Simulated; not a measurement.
# Neighbours in CsCaF₃, shell by shell

CsCaF₃ (space group Pm3̄m, No. 221), a = 4.517 Å. This is the relaxed structure, by r²SCAN.

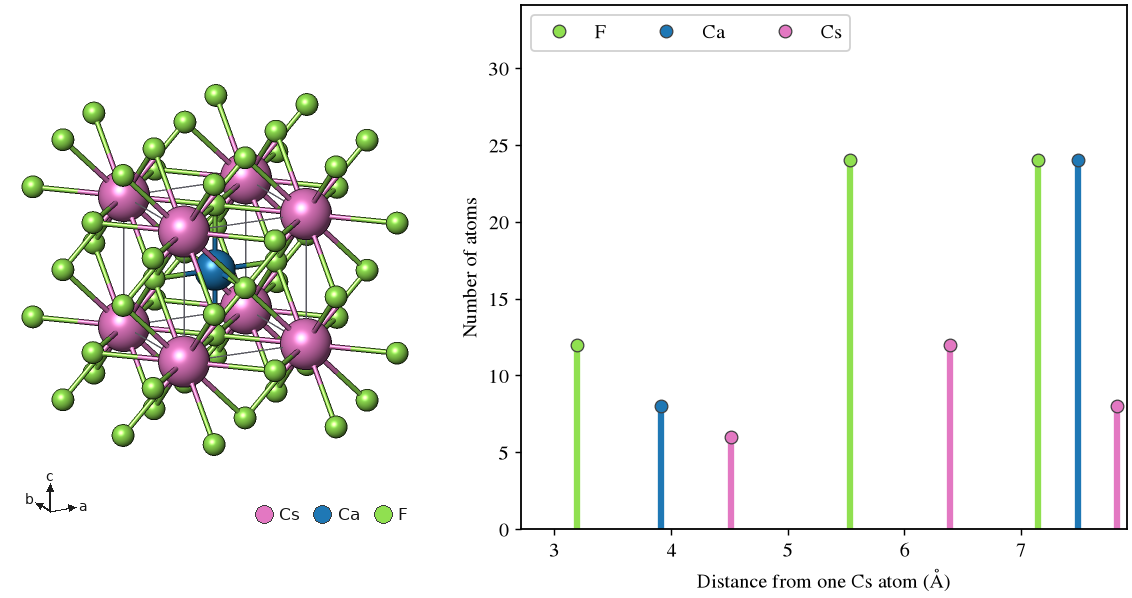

Counting outward from one Cs, the atoms come in shells: 12 F at 3.19 Å, 8 Ca at 3.91 Å, 6 Cs at 4.52 Å and 24 F at 5.53 Å. These are the distances at which a pair distribution function of the crystal peaks. The nearest other Cs atoms lie 4.52 Å away, 1.41 times as far as the first shell.

```
distance (Å)  element  atoms
       3.194        F     12
       3.912       Ca      8
       4.517       Cs      6
       5.533        F     24
       6.389       Cs     12
       7.143        F     24
       7.491       Ca     24
       7.824       Cs      8
```

Measured cost: 40 s on 1 thread of Arm Neoverse N1, shared host (cell relaxation, r2SCAN, CsCaF3, 5 atoms, k-mesh 6×6×6, cutoff 500 eV).
